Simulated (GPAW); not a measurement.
**CdMoO4 (I4_1/a): G0W0 with GPAW, start to end**

Aim: the G0W0 gap of CdMoO4 (I4_1/a) on LDA, step by step.

Calculated with GPAW 26.7.0; LDA and many-body steps on it, plane waves.

## (1) Set-up

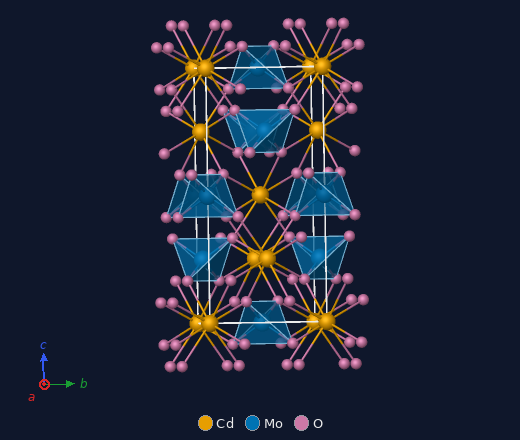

Start, viewed slightly off an axis; cadmium orange, molybdenum blue, oxygen pink. This picture shows the conventional cell, with its axes. Some periodic images of atoms are drawn too.

The cell and positions come from the Crystallography Open Database and are kept as given unless a step says otherwise.

## (2) Ground state

This step: GPAW 26.7.0; DFT, LDA, plane waves, PAW.

The ground-state density comes first.

File run.py:

```python
import json
import numpy as np
from gpaw.mpi import world
from ase import Atoms
from gpaw import GPAW, PW, FermiDirac

atoms = Atoms(['Cd', 'Cd', 'Mo', 'Mo', 'O', 'O', 'O', 'O', 'O', 'O', 'O', 'O'],
    cell=[[-2.5780000000, 2.5780000000, 5.5980000000],
      [2.5780000000, -2.5780000000, 5.5980000000],
      [2.5780000000, 2.5780000000, -5.5980000000]],
    scaled_positions=[[0.7500000000, 0.2500000000, 0.5000000000],
      [0.0000000000, 0.0000000000, 0.0000000000],
      [0.2500000000, 0.7500000000, 0.5000000000],
      [0.5000000000, 0.5000000000, 0.0000000000],
      [0.0081000000, 0.9071000000, 0.5810000000],
      [0.6571000000, 0.5761000000, 0.3990000000],
      [0.3261000000, 0.4271000000, 0.4190000000],
      [0.1771000000, 0.2581000000, 0.6010000000],
      [0.7419000000, 0.3429000000, 0.9190000000],
      [0.0929000000, 0.6739000000, 0.1010000000],
      [0.4239000000, 0.8229000000, 0.0810000000],
      [0.5729000000, 0.9919000000, 0.8990000000]],
    pbc=(True, True, True))
calc = GPAW(mode=PW(600),
    xc='LDA',
    kpts={'size': (6, 6, 6), 'gamma': True},
    occupations=FermiDirac(0.001),
    nbands=-12,
    convergence={'density': 1e-6, 'bands': -3},
    maxiter=100,
    txt='gs.txt')
atoms.calc = calc
res = {'energy': atoms.get_potential_energy()}
kpts = calc.get_ibz_k_points()
res['kpts'] = kpts
res['eigenvalues'] = [calc.get_eigenvalues(kpt=k) for k in range(len(kpts))]
res['n_electrons'] = calc.get_number_of_electrons()
calc.write('gs.gpw')

if world.rank == 0:
    with open('result.json', 'w') as f:
        json.dump(res, f, default=lambda x: x.tolist())
```

The run is started by

```console
mpirun -n 8 gpaw python run.py
```

Numbers of over 12 decimals in the logs are rounded to 6 here.

The log of the run:

```text
__  _  _
 | _ |_)|_||  |
 |__||  | ||/\| - 26.7.0

Input parameters:
  mode=PW(ecut=600.0),
  convergence={'density': 1e-06, 'bands': -3},
  kpts=MonkhorstPack(size=(6, 6, 6), gamma=True),
  maxiter=100,
  nbands=-12,
  occupations=Occupations(name='fermi-dirac', width=0.001, fixmagmom=False),
  xc=XC(name='LDA')
  [... matrices ...]
Diagonalizing LCAO Hamiltonian
Converting LCAO to pw mode

          O
        MoO
                 O
         Cd
           O OMo
           O
                 O

        Cd   O

Atoms  # Å, Bohr magnetons
|    | symbol |         x |         y |         z |    initial magnetic moments |
|  0 |     Cd | -0.000000 |  2.578000 |  2.799000 | ( 0.0000,  0.0000,  0.0000) |
|  1 |     Cd |  0.000000 |  0.000000 |  0.000000 | ( 0.0000,  0.0000,  0.0000) |
|  2 |     Mo |  2.578000 |  0.000000 |  2.799000 | ( 0.0000,  0.0000,  0.0000) |
|  3 |     Mo |  0.000000 |  0.000000 |  5.598000 | ( 0.0000,  0.0000,  0.0000) |
|  4 |      O |  3.815440 | -0.819804 |  1.870852 | ( 0.0000,  0.0000,  0.0000) |
|  5 |      O |  0.819804 |  1.237440 |  4.669852 | ( 0.0000,  0.0000,  0.0000) |
|  6 |      O |  1.340560 |  0.819804 |  1.870852 | ( 0.0000,  0.0000,  0.0000) |
|  7 |      O |  1.758196 |  1.340560 | -0.928148 | ( 0.0000,  0.0000,  0.0000) |
|  8 |      O |  1.340560 |  3.397804 |  0.928148 | ( 0.0000,  0.0000,  0.0000) |
|  9 |      O |  1.758196 | -1.237440 |  3.727148 | ( 0.0000,  0.0000,  0.0000) |
| 10 |      O |  1.237440 | -0.819804 |  6.526148 | ( 0.0000,  0.0000,  0.0000) |
| 11 |      O |  3.397804 |  1.237440 |  3.727148 | ( 0.0000,  0.0000,  0.0000) |

Unit cell  # Å
| periodic |         x |         y |         z |  lengths |     angles |
|      yes | -2.578000 |  2.578000 |  5.598000 | 6.680552 | 134.601214 |
|      yes |  2.578000 | -2.578000 |  5.598000 | 6.680552 | 134.601214 |
|      yes |  2.578000 |  2.578000 | -5.598000 | 6.680552 |  66.150458 |

Number of symmetries: 4
Symmetry operations  # r_c * U_cc + t_c -> r_c
|   | kind |            matrix            |
| 0 |  E   |  1, 0, 0,  0, 1, 0,  0, 0, 1 |
| 1 |  C2  |  0, 1, 0,  1, 0, 0, -1,-1,-1 |
| 2 |  S4  |  0, 0, 1, -1,-1,-1,  0, 1, 0 |
| 3 |  S4  | -1,-1,-1,  0, 0, 1,  1, 0, 0 |

BZ-sampling:
  Number of BZ points: 216
  Number of IBZ points: 36

  Monkhorst-Pack size: [6, 6, 6]
  Monkhorst-Pack shift: [0.083333, 0.083333, 0.083333]

K-points  # in reciprocal-cell coordinates
|     |                                coordinates |     weight |
|   0 | (  0.00000000,   0.00000000,   0.00000000) | 0.00462963 |
|   1 | (  0.16666667,  -0.16666667,   0.00000000) | 0.01851852 |
|   2 | (  0.16666667,  -0.16666667,   0.16666667) | 0.01851852 |
|   3 | (  0.16666667,   0.00000000,   0.00000000) | 0.03703704 |
|   4 | (  0.16666667,   0.16666667,  -0.16666667) | 0.00925926 |
|   5 | (  0.33333333,  -0.33333333,  -0.16666667) | 0.01851852 |
|   6 | (  0.33333333,  -0.33333333,   0.00000000) | 0.01851852 |
|   7 | (  0.33333333,  -0.33333333,   0.16666667) | 0.01851852 |
|   8 | (  0.33333333,  -0.33333333,   0.33333333) | 0.01851852 |
|   9 | (  0.33333333,  -0.16666667,  -0.16666667) | 0.03703704 |
| ... |                                            |            |
|  35 | (  0.50000000,   0.50000000,   0.50000000) | 0.00462963 |

Plane wave coefficients: 4994
Cutoff: 600.0 eV

Spin-components: 1 (collinear spins)
Bands:           62
Projectors:      64
Spin-degeneracy: 2
Datatype:        complex128

  Storage: CPU
  Wave functions: 177_381_504 bytes (22_172_688 per core)
  Projectors: 108_717_696 bytes (13_589_712 per core)
  [... matrices ...]
Parallelization:
  kpt:    4
  domain: 2
  band:   1

Density:
  Valence electrons: 100.0
  Components: 1
  Grid points: [40 40 40]
  Charge: 0.0  # |e|

Potential:
  Grid points: [40 40 40]

species:
  Cd:
    name:    Cadmium
    Z:       48.0
    valence: 12
    core:    36
    charge:  0.0  # [|e|]
    compensation charges:
      type: gauss
      rc: 0.38  # [Å]
      lmax: 2
    cutoffs:
      filter: 2.12  # [Å]
      core: 2.62  # [Å]
    projectors
    | kind |    occ | energy [eV] | rcut [Å] |
    |   5s |  2.000 |      -5.950 |    1.191 |
    |   5p |  0.000 |      -1.328 |    1.228 |
    |   4d | 10.000 |     -11.904 |    1.164 |
    |    s |        |      21.261 |    1.191 |
    |    p |        |      25.883 |    1.228 |
    |    d |        |      15.307 |    1.164 |

    Using partial waves for Cd as LCAO basis

  Mo:
    name:    Molybdenum
    Z:       42.0
    valence: 14
    core:    28
    charge:  0.0  # [|e|]
    compensation charges:
      type: gauss
      rc: 0.38  # [Å]
      lmax: 2
    cutoffs:
      filter: 2.16  # [Å]
      core: 1.42  # [Å]
    projectors
    | kind |    occ | energy [eV] | rcut [Å] |
    |   4s |  2.000 |     -64.384 |    1.238 |
    |   5s |  1.000 |      -4.319 |    1.238 |
    |   4p |  6.000 |     -38.595 |    1.296 |
    |   5p |  0.000 |      -1.161 |    1.296 |
    |   4d |  5.000 |      -3.933 |    1.296 |
    |    d |        |      23.278 |    1.296 |

    Using partial waves for Mo as LCAO basis

  O:
    name:    Oxygen
    Z:       8.0
    valence: 6
    core:    2
    charge:  0.0  # [|e|]
    compensation charges:
      type: gauss
      rc: 0.21  # [Å]
      lmax: 2
    cutoffs:
      filter: 1.17  # [Å]
      core: 0.83  # [Å]
    projectors
    | kind |    occ | energy [eV] | rcut [Å] |
    |   2s |  2.000 |     -23.752 |    0.688 |
    |   2p |  4.000 |      -9.195 |    0.598 |
    |    s |        |       3.459 |    0.688 |
    |    p |        |      18.016 |    0.598 |
    |    d |        |       0.000 |    0.619 |

    Using partial waves for O as LCAO basis

Reference energy: -540334.823926  # eV

eigensolver:
  PPCG
  Converge bands: -3
  niter=2

density mixing:
  MSR1-Mixer
  Pratt-step length: 0.05
  Maximum mixing coefficient: 0.75
  Old densities: 10
  SVD Regularization: 0.005
  Good broyden scale: 1.0
  Trust region scale: 1.0
  Backstep threshold: 4.0
  History deletion threshold: 6.0
  Fourier metric: weight=20.0, sigma=0.015

occupation numbers:
  Fermi-Dirac:
    width: 0.0010  # eV

poisson solver:
  ecut: 4800.0  # eV

xc functional:
  name: None

Initialization done in: 7.221 s

convergence criteria:
- Maximum integral of absolute [dens]ity change: 1e-06 electrons / valence electron
- Maximum [total energy] change in last 3 cyles: 0.0005 eV / valence electron
- Maximum integral of absolute [eigenst]ate change: 4e-08 eV^2 / valence electron
maximum number of iterations: 100

SCF iterations
|iter     |     time |      energy | eigst |  dens |
|iter:   1|  | -117.420828 | +0.55 |       |
|iter:   2|  | -110.783701 | -0.68 | -0.79 |
|iter:   3|  |  -97.455844 | +0.25 | -0.86 |
|iter:   4|  |  -97.029581 | -0.80 | -1.45 |
|iter:   5|  |  -96.882973 | -1.73 | -1.64 |
|iter:   6|  |  -96.868457 | -2.34 | -2.09 |
|iter:   7|  |  -96.868267c| -2.93 | -2.84 |
|iter:   8|  |  -96.868265c| -3.42 | -3.60 |
|iter:   9|  |  -96.868266c| -3.77 | -4.12 |
|iter:  10|  |  -96.868266c| -4.19 | -4.79 |
|iter:  11|  |  -96.868266c| -4.68 | -5.45 |
|iter:  12|  |  -96.868266c| -5.07 | -6.02c|
|iter:  13|  |  -96.868266c| -5.60 | -6.67c|
|iter:  14|  |  -96.868266c| -6.03 | -7.40c|
|iter:  15|  |  -96.868266c| -6.48 | -8.17c|
|iter:  16|  |  -96.868266c| -6.89 | -8.69c|
|iter:  17|  |  -96.868266c| -7.25 | -9.22c|
|iter:  18|  |  -96.868266c| -7.63c| -9.76c|

Converged in 18 steps
SCF loop duration: 90.240 s (5.013 s/step)
Energy contributions relative to reference atoms: (reference = -540334.823926)
  [... matrices ...]
Energy contributions:
  Kinetic:          76.540070
  Coulomb:         -90.189918
  Zero:             -0.789707
  External:          0.000000
  Xc:              -82.428711
  Entropy:          -0.000000
  Spinorbit:         0.000000
  ----------------------------
  Free energy:     -96.868266
  Extrapolated:    -96.868266

dipole moment: (-0.030054, -36.369101, 3.033539)  # |e|*Ang

Fermi level: 4.979
Eigenvalues  # (at kpt = [0.000, 0.000, 0.000])
| band index |      eig [eV] | occ [0-2] |
|          0 |       -56.588 |     2.000 |
|        ... |               |           |
|         42 |         3.154 |     2.000 |
|         43 |         3.154 |     2.000 |
|         44 |         3.174 |     2.000 |
|         45 |         3.180 |     2.000 |
|         46 |         3.670 |     2.000 |
|         47 |         3.917 |     2.000 |
|         48 |         4.130 |     2.000 |
|         49 |         4.130 |     2.000 |
|         50 |         6.532 |     0.000 |
[...]
|         54 |         8.815 |     0.000 |
|         55 |        10.336 |     0.000 |
|         56 |        10.336 |     0.000 |
|         57 |        10.576 |     0.000 |
|        ... |               |           |
|         61 |        11.636 |     0.000 |

Gap: 2.355 eV
Transition (v -> c):
  (s=0, k=31, n=49, [0.50, 0.33, 0.50]) -> (s=0, k=4, n=50, [0.17, 0.17, -0.17])
Direct/indirect transitions are different
Direct gap: 2.402 eV
Transition at: (s=0, k=0, n=49, [0.00, 0.00, 0.00])
# Writing to gs.gpw (mode='')
  [... matrices ...]
```

It took 100 s on 8 MPI ranks of Arm Neoverse V1, shared host; peak memory 2.1 GiB.

This step gave:

- total energy: -96.8683 eV
- gap: 2.355 eV
- k of the valence top: 0.5, 0.3333, 0.5
- k of the conduction bottom: 0.1667, 0.1667, -0.1667
- least direct gap: 2.402 eV

The gap is indirect, with the least direct gap 0.05 eV higher.

## (3) Bands along the symmetry lines

The cheap functional maps the bands first; the places of the edges decide which points the dearer methods must see.

File run.py:

```python
import json
import numpy as np
from gpaw.mpi import world
from gpaw import GPAW

path = [[0.000000, 0.000000, 0.000000],
    [0.000000, 0.000000, 0.062500],
    [0.000000, 0.000000, 0.125000],
    [0.000000, 0.000000, 0.187500],
    [0.000000, 0.000000, 0.250000],
    [0.000000, 0.000000, 0.312500],
    [0.000000, 0.000000, 0.375000],
    [0.000000, 0.000000, 0.437500],
    [0.000000, 0.000000, 0.500000],
    [0.031250, 0.031250, 0.468750],
    [0.062500, 0.062500, 0.437500],
    [0.093750, 0.093750, 0.406250],
    [0.125000, 0.125000, 0.375000],
    [0.156250, 0.156250, 0.343750],
    [0.187500, 0.187500, 0.312500],
    [0.218750, 0.218750, 0.281250],
    [0.250000, 0.250000, 0.250000],
    [0.218750, 0.281250, 0.218750],
    [0.187500, 0.312500, 0.187500],
    [0.156250, 0.343750, 0.156250],
    [0.125000, 0.375000, 0.125000],
    [0.093750, 0.406250, 0.093750],
    [0.062500, 0.437500, 0.062500],
    [0.031250, 0.468750, 0.031250],
    [0.000000, 0.500000, 0.000000],
    [0.000000, 0.437500, 0.000000],
    [0.000000, 0.375000, 0.000000],
    [0.000000, 0.312500, 0.000000],
    [0.000000, 0.250000, 0.000000],
    [0.000000, 0.187500, 0.000000],
    [0.000000, 0.125000, 0.000000],
    [0.000000, 0.062500, 0.000000],
    [0.000000, 0.000000, 0.000000],
    [0.062500, 0.062500, -0.062500],
    [0.125000, 0.125000, -0.125000],
    [0.187500, 0.187500, -0.187500],
    [0.250000, 0.250000, -0.250000],
    [0.312500, 0.312500, -0.312500],
    [0.375000, 0.375000, -0.375000],
    [0.437500, 0.437500, -0.437500],
    [0.500000, 0.500000, -0.500000],
    [0.475378, 0.524622, -0.475378],
    [0.450755, 0.549245, -0.450755],
    [0.426133, 0.573867, -0.426133],
    [0.401510, 0.598490, -0.401510],
    [0.376888, 0.623112, -0.376888],
    [0.352265, 0.647735, -0.352265],
    [0.327643, 0.672357, -0.327643],
    [0.303020, 0.696980, -0.303020],
    [-0.303020, 0.303020, 0.303020],
    [-0.265143, 0.265143, 0.265143],
    [-0.227265, 0.227265, 0.227265],
    [-0.189388, 0.189388, 0.189388],
    [-0.151510, 0.151510, 0.151510],
    [-0.113633, 0.113633, 0.113633],
    [-0.075755, 0.075755, 0.075755],
    [-0.037878, 0.037878, 0.037878],
    [0.000000, 0.000000, 0.000000],
    [0.000000, 0.000000, 0.500000],
    [-0.013255, 0.013255, 0.500000],
    [-0.026510, 0.026510, 0.500000],
    [-0.039765, 0.039765, 0.500000],
    [-0.053020, 0.053020, 0.500000],
    [-0.066275, 0.066275, 0.500000],
    [-0.079530, 0.079530, 0.500000],
    [-0.092785, 0.092785, 0.500000],
    [-0.106040, 0.106040, 0.500000],
    [0.500000, 0.500000, -0.106040],
    [0.500000, 0.500000, -0.155285],
    [0.500000, 0.500000, -0.204530],
    [0.500000, 0.500000, -0.253775],
    [0.500000, 0.500000, -0.303020],
    [0.500000, 0.500000, -0.352265],
    [0.500000, 0.500000, -0.401510],
    [0.500000, 0.500000, -0.450755],
    [0.500000, 0.500000, -0.500000]]
calc = GPAW('gs.gpw').fixed_density(kpts=path,
    symmetry='off',
    nbands=60,
    convergence={'bands': 56},
    txt='bands.txt')
res = {}
kpts = calc.get_ibz_k_points()
res['kpts'] = kpts
res['eigenvalues'] = [calc.get_eigenvalues(kpt=k) for k in range(len(kpts))]
res['n_electrons'] = calc.get_number_of_electrons()

if world.rank == 0:
    with open('result.json', 'w') as f:
        json.dump(res, f, default=lambda x: x.tolist())
```

The run is started by

```console
mpirun -n 8 gpaw python run.py
```

The log of the run:

```text
Diagonalizing LCAO Hamiltonian
Converting LCAO to pw mode
convergence criteria:
- Maximum integral of absolute [eigenst]ate change: 4e-08 eV^2 / valence electron
maximum number of iterations: 100

SCF iterations
|iter     |     time |      energy | eigst |  dens |
|iter:   1|  |             | +0.54 |       |
|iter:   2|  |             | -0.97 |       |
|iter:   3|  |             | -2.07 |       |
[...]
|iter:  15|  |             | -6.99 |       |
|iter:  16|  |             | -7.31 |       |
|iter:  17|  |             | -7.54c|       |
SCF steps: 17
  __  _  _
 | _ |_)|_||  |
 |__||  | ||/\| - 26.7.0

Input parameters:
  mode=PW(ecut=600.0),
  convergence={'bands': 56},
  gpts=array([40, 40, 40]),
  kpts=KPoints(kpts=array([[ 0.      ,  0.      ,  0.      ],
         [ 0.      ,  0.      ,  0.0625  ],
         [ 0.      ,  0.      ,  0.125   ],
         [ 0.      ,  0.      ,  0.1875  ],
[...]
[ 0.475378,  0.524622, -0.475378],
         [ 0.450755,  0.549245, -0.450755],
         [ 0.426133,  0.573867, -0.426133],
[...]
[ 0.376888,  0.623112, -0.376888],
         [ 0.352265,  0.647735, -0.352265],
         [ 0.327643,  0.672357, -0.327643],
[...]
[-0.30302 ,  0.30302 ,  0.30302 ],
         [-0.265143,  0.265143,  0.265143],
         [-0.227265,  0.227265,  0.227265],
         [-0.189388,  0.189388,  0.189388],
         [-0.15151 ,  0.15151 ,  0.15151 ],
         [-0.113633,  0.113633,  0.113633],
         [-0.075755,  0.075755,  0.075755],
         [-0.037878,  0.037878,  0.037878],
[...]
[-0.013255,  0.013255,  0.5     ],
         [-0.02651 ,  0.02651 ,  0.5     ],
         [-0.039765,  0.039765,  0.5     ],
         [-0.05302 ,  0.05302 ,  0.5     ],
         [-0.066275,  0.066275,  0.5     ],
         [-0.07953 ,  0.07953 ,  0.5     ],
         [-0.092785,  0.092785,  0.5     ],
         [-0.10604 ,  0.10604 ,  0.5     ],
[...]
[ 0.5     ,  0.5     , -0.155285],
[...]
[ 0.5     ,  0.5     , -0.253775],
         [ 0.5     ,  0.5     , -0.30302 ],
         [ 0.5     ,  0.5     , -0.352265],
         [ 0.5     ,  0.5     , -0.40151 ],
         [ 0.5     ,  0.5     , -0.450755],
         [ 0.5     ,  0.5     , -0.5     ]])),
  maxiter=100,
  nbands=60,
  occupations=Occupations(name='fermi-dirac', width=0.001, fixmagmom=False),
  parallel={},
  symmetry=Symmetry(point_group=False, time_reversal=False),
  xc=XC(name='LDA')
```

Run time: 2.8 min. Hardware: 8 MPI ranks; peak memory 3.1 GiB.

This step gave:

- gap: 2.341 eV
- k of the valence top: 0.4015, 0.5985, -0.4015
- k of the conduction bottom: 0.125, 0.125, -0.125
- least direct gap: 2.402 eV

The gap is 2.341 eV, −0.014 eV from the run before at this level.

Electronic bands along the path, in eV, zero at the top of the highest filled band:

```csv
point,band 47,band 48,band 49,band 50,band 51,band 52,band 53,band 54
Γ,-0.51,-0.27,-0.05,-0.05,2.35,3.92,3.94,4.35
X,-0.54,-0.54,-0.48,-0.48,4.08,4.08,4.33,4.33
P,-0.59,-0.59,-0.51,-0.51,4.09,4.09,4.31,4.31
N,-0.62,-0.51,-0.35,-0.21,3.54,3.69,3.98,4.05
Γ,-0.51,-0.27,-0.05,-0.05,2.35,3.92,3.94,4.35
M,-0.24,-0.24,-0.12,-0.12,2.71,2.71,4.26,4.26
S,-0.53,-0.48,-0.27,-0.12,3.38,3.51,4.03,4.12
jump to S0,-0.53,-0.48,-0.27,-0.12,3.38,3.51,4.03,4.12
Γ,-0.51,-0.27,-0.05,-0.05,2.35,3.92,3.94,4.35
jump to X,-0.54,-0.54,-0.48,-0.48,4.08,4.08,4.33,4.33
R,-0.74,-0.45,-0.44,-0.32,3.87,4.10,4.16,4.32
jump to G,-0.74,-0.45,-0.44,-0.32,3.87,4.10,4.16,4.32
M,-0.24,-0.24,-0.12,-0.12,2.71,2.71,4.26,4.26
```

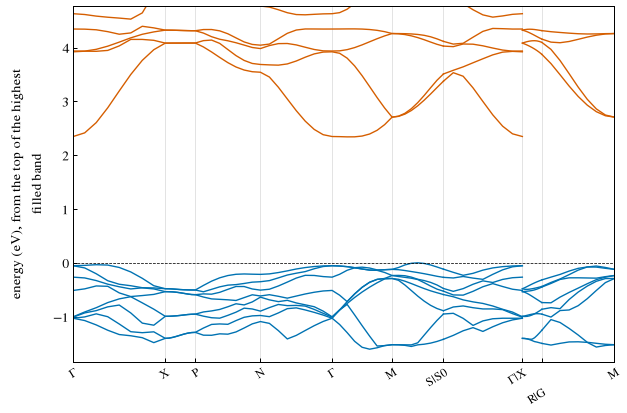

Electronic bands along the path; lines of filled and empty bands in two colours.

## (4) Empty states on the mesh, 4×4×4 mesh, 693 bands

The sums over transitions need many empty states on a uniform mesh; this step solves for them.

File run.py:

```python
import json
import numpy as np
from gpaw.mpi import world
from gpaw import GPAW

calc = GPAW('gs.gpw').fixed_density(kpts={'size': (4, 4, 4), 'gamma': True},
    parallel={'domain': 1, 'band': 1},
    txt='nscf.txt')
calc.diagonalize_full_hamiltonian(nbands=693)
calc.write('full.gpw', mode='all')
res = {}
kpts = calc.get_ibz_k_points()
res['kpts'] = kpts
res['eigenvalues'] = [calc.get_eigenvalues(kpt=k) for k in range(len(kpts))]
res['n_electrons'] = calc.get_number_of_electrons()

if world.rank == 0:
    with open('result.json', 'w') as f:
        json.dump(res, f, default=lambda x: x.tolist())
```

The run is started by

```console
mpirun -n 8 gpaw python run.py
```

The log of the run:

```text
Diagonalizing LCAO Hamiltonian
Converting LCAO to pw mode
convergence criteria:
- Maximum integral of absolute [eigenst]ate change: 4e-08 eV^2 / valence electron
maximum number of iterations: 100

SCF iterations
|iter     |     time |      energy | eigst |  dens |
|iter:   1|  |             | +0.65 |       |
|iter:   2|  |             | -0.85 |       |
|iter:   3|  |             | -1.87 |       |
[...]
|iter:  11|  |             | -6.52 |       |
|iter:  12|  |             | -7.02 |       |
|iter:  13|  |             | -7.45c|       |
SCF steps: 13
  __  _  _
 | _ |_)|_||  |
 |__||  | ||/\| - 26.7.0

Input parameters:
  mode=PW(ecut=600.0),
  convergence={'density': 1e-06, 'bands': -3},
  gpts=array([40, 40, 40]),
  kpts=MonkhorstPack(size=(4, 4, 4), gamma=True),
  maxiter=100,
  nbands=62,
  occupations=Occupations(name='fermi-dirac', width=0.001, fixmagmom=False),
  parallel={'domain': 1, 'band': 1},
  xc=XC(name='LDA')
Matrix size: 4967x4967
# Writing to full.gpw (mode='all')
  [... matrices ...]

timing:  # [seconds]
  Total: 335.209  # ━━━━━━━━━━━━━━━━━━━━━━━━━━━━━━━━━━━━━━━━━━━━━━━━━━━━━━━━━
```

The job ended after 6.4 min (8 MPI ranks; peak memory 17 GiB; 46 min of CPU time).

This step gave:

```yaml
gap: 2.396 eV
k_of_the_valence_top: 0.5, 0.25, 0.5
k_of_the_conduction_bottom: 0, 0, 0
least_direct_gap: 2.402 eV
k_points_computed: 14
lowest_point_of_the_top_converged_band_above_the_valence_top: 144.7311 eV
```

On this mesh the gap is 2.396 eV. The earlier step found 2.355 eV, so this mesh misses an edge.

(Continued in part 2 of 2.)

[Paths, hosts, dates, memory and timing lines, banners, echoed tables and standing remarks are left out of the program output.]

[Logs are printed without paths, hosts, clocks, repeated set-up lines and the standing remarks that a program may print on its own settings, such as how far it seeks lower states.]

[Runs of the session that timed out or met a known fault of the program may be left out.]

[Hosts, paths, dates, database ids (printed as entryN), source tags and the programs' standing remarks are cut or masked in the printed files.]
